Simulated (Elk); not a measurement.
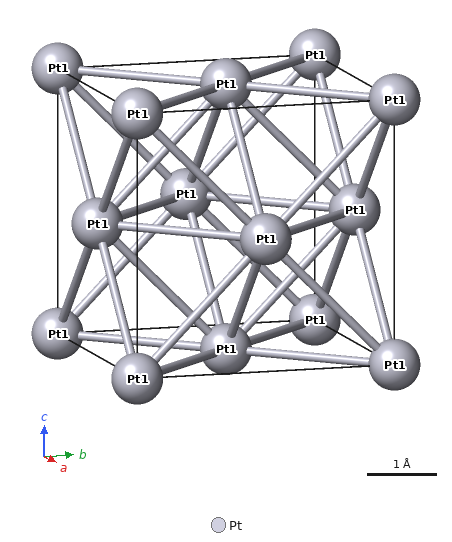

The structure (ball-and-stick view of the cell 4 times as large as that of the calculation, set on its symmetry axes, seen slightly off an axis; atoms are numbered from 1 in the order of the input). Near neighbours in the crystal (not all of them lie inside the picture): Pt has 12 Pt at 2.77 Å.

Run report: Pt, single-point calculation

Pt (1 atom in the cell), computed with DFT, PBEsol, all-electron APW+lo, Dirac cores, scalar-relativistic bands; ground state, no spin polarisation (Elk 11.2.3 (patched build)).

The structure derives from an entry of the Crystallography Open Database.

## Standard output
```
┌─────────────────────────────────┐
│ Elk code version 11.2.3 started │
└─────────────────────────────────┘

Info(readinput): the functional depends on the density's gradient
 twice the muffin-tin radial points are taken where nrmtscf is not given

┌──────────────────┐
│ Current task : 0 │
└──────────────────┘

Warning(gndstate): core states of species 1 leak from the muffin-tin :   0.1189362911E-02

┌──────────────────┐
│ Elk code stopped │
└──────────────────┘
```

## INFO.OUT (set-up, first and last loops)
```
┌─────────────────────────┐
│ Elk code version 11.2.3 │
└─────────────────────────┘

All units are atomic (Hartree, Bohr, etc.)

┌─────────────────────────────────────────────────┐
│ Ground-state run starting from atomic densities │
└─────────────────────────────────────────────────┘

Lattice vectors :
   0.000000000       3.705563958       3.705563958
   3.705563958       0.000000000       3.705563958
   3.705563958       3.705563958       0.000000000

Reciprocal lattice vectors :
 -0.8478041910      0.8478041910      0.8478041910
  0.8478041910     -0.8478041910      0.8478041910
  0.8478041910      0.8478041910     -0.8478041910

Unit cell volume      :    101.7637111
Brillouin zone volume :    2.437511474

Muffin-tin inner radius fraction :   0.1000000000E-01

Nuclei treated as point charges

Species : 1 (Pt)
 parameters loaded from : Pt.in
 name : platinum
 nuclear charge    :   -78.00000000
 electronic charge :    78.00000000
 atomic mass :    355605.4401
 muffin-tin radius :    2.410000000
 number of radial points in muffin-tin :   1049
 inner part over the whole radius :   0.9840610379E-02
 number on inner part of muffin-tin    :    757
 approximate nuclear radius :   0.1029052813E-03
 number of mesh points to nuclear radius :    413
 atomic positions (lattice), magnetic fields (Cartesian) :
  1 :   0.00000000  0.00000000  0.00000000    0.00000000  0.00000000  0.00000000

Total number of atoms per unit cell :    1
Total muffin-tin volume :    58.63267886
 ratio of muffin-tin to unit cell volume :   0.5761649042

Spin treatment :
 spin-unpolarised

Number of Bravais lattice symmetries :   48
Number of crystal symmetries         :   48
Crystal has inversion symmetry
Real symmetric eigensolver will be used

k-point grid :     12    12    12
k-point offset :    0.000000000       0.000000000       0.000000000
k-point set is reduced with full crystal symmetry group
Total number of k-points :       72

Muffin-tin radius times maximum |G+k| :    7.500000000
 using average radius
Maximum |G+k| for APW functions       :    3.112033195
Maximum (1/2)|G+k|²                   :    4.842375303
Maximum |G| for potential and density :    14.00000000
Constant for pseudocharge density :    8
 order of it for each species :   15
 order of it for pair densities of each species (exact exchange by exxq0 0: 16) :   11
Radial integration step length :    4

G-vector grid sizes :     24    24    24
Number of G-vectors :     4693

Maximum angular momentum used for
 APW functions            :    9
 outer part of muffin-tin :    7
 inner part of muffin-tin :    2

Total nuclear charge    :   -78.00000000
Total core charge       :    48.00000000
Total valence charge    :    30.00000000
Total excess charge     :    0.000000000
Total electronic charge :    78.00000000

Effective Wigner radius, rₛ :   0.6778546425

Number of empty states         :      5
Total number of valence states :     21
Total number of core states    :     48

Third-order local-orbitals added for an l without core states : T
Total number of local-orbitals :     38

Exchange-correlation functional :     22     0     0
 PBEsol, Phys. Rev. Lett. 100, 136406 (2008)
 gradient requirement :    1
 generalised gradient approximation (GGA)

Smearing type :    3
 Fermi-Dirac
Smearing width :   0.1000000000E-02
Effective electronic temperature (K) :    315.7750248

Mixing type :    3
 Broyden mixing, J. Phys. A: Math. Gen. 17, L317 (1984)

Kohn-Sham potential initialised from atomic data

┌──────────────────────────────┐
│ Self-consistent loop started │
└──────────────────────────────┘

┌─────────────────┐
│ Loop number : 1 │
└─────────────────┘

Energies :
 Fermi                       :     0.28732604168229
 sum of occupied eigenvalues :     -11331.779599833
 electron kinetic            :      21094.162736603
 core electron kinetic       :      20276.653853689
 Coulomb                     :     -39184.388879535
 Coulomb potential           :     -31967.345850197
 nuclear-nuclear             :     -1881.9200786098
 electron-nuclear            :     -42684.524101609
 Hartree                     :      5382.0553006836
 Madelung                    :     -23200.715954437
 xc potential                :     -458.59648623930
 exchange                    :     -346.37689284394
 correlation                 :     -5.3767473513315
 electron entropic           :    -0.19438691280422E-03
 total energy                :     -18441.979977514

Charges :
 core                        :    48.00000000
 valence                     :    30.00000000
 interstitial                :    2.022616247
 muffin-tins (core leakage)
  species : 1 (Pt)
   atom 1                    :    75.97738375     (  0.1312320146E-02)
 total in muffin-tins        :    75.97738375
 total calculated charge     :    77.99804972
 total charge                :    78.00000000
 error                       :   0.1950278618E-02

[... loops left out ...]

┌──────────────────┐
│ Loop number : 15 │
└──────────────────┘

Energies :
 Fermi                       :     0.44830556294194
 sum of occupied eigenvalues :     -11322.605061149
 electron kinetic            :      21101.893736273
 core electron kinetic       :      20277.694915002
 Coulomb                     :     -39191.332823622
 Coulomb potential           :     -31960.646054855
 nuclear-nuclear             :     -1881.9200786098
 electron-nuclear            :     -42705.682464135
 Hartree                     :      5396.2697191227
 Madelung                    :     -23211.009796195
 xc potential                :     -463.85274256758
 exchange                    :     -346.75001331093
 correlation                 :     -5.3781264613918
 electron entropic           :    -0.22456900980091E-03
 total energy                :     -18441.567451690

Charges :
 core                        :    48.00000000
 valence                     :    30.00000000
 interstitial                :    1.825342418
 muffin-tins (core leakage)
  species : 1 (Pt)
   atom 1                    :    76.17465758     (  0.1189362911E-02)
 total in muffin-tins        :    76.17465758
 total calculated charge     :    77.99820923
 total charge                :    78.00000000
 error                       :   0.1790765474E-02

┌──────────────────────────────┐
│ Self-consistent loop stopped │
└──────────────────────────────┘

Warning : core states of species 1 leak from the muffin-tin :   0.1189362911E-02

Wrote STATE.OUT
```

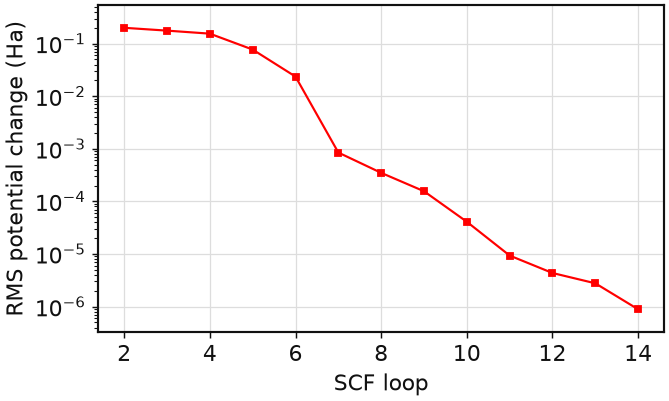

Convergence of the self-consistent field: RMS potential change against the SCF loop. The residual falls at every step.

The run was set up as follows.

## Input (elk.in)
```
tasks
  0

xctype
  22

rgkmax
  7.5

gmaxvr
  14.0

lmaxapw
  9

lmaxo
  7

lmaxi
  2

nrmtscf
  1.5

lradstp
  4

nempty
  5

epspot
  1e-06

epsengy
  0.0001

maxscl
  150

swidth
  0.001

sppath
  './'

avec
  0.00000000000 3.70556395778 3.70556395778
  3.70556395778 0.00000000000 3.70556395778
  3.70556395778 3.70556395778 0.00000000000

atoms
  1
  'Pt.in'
  1
  0.000000000000 0.000000000000 0.000000000000   0.000 0.000 0.000

ngridk
  12 12 12
```

Command:
```bash
OMP_NUM_THREADS=1 elk
```

## Summary

- outcome: converged
- space group (tolerance 0.01 Å): Fm-3m (225)
- total energy: −18441.567452 hartree
- Fermi energy: 0.448306 hartree
- hardware: 1 thread of Intel Xeon (Granite Rapids), 32 GiB of memory available, shared host
- wall time: 6.9 s
- peak memory: 0.05 GiB

## Remarks

The program warns: core states of species 1 leak from the muffin-tin. Spin–orbit coupling is left out, which matters for Pt.
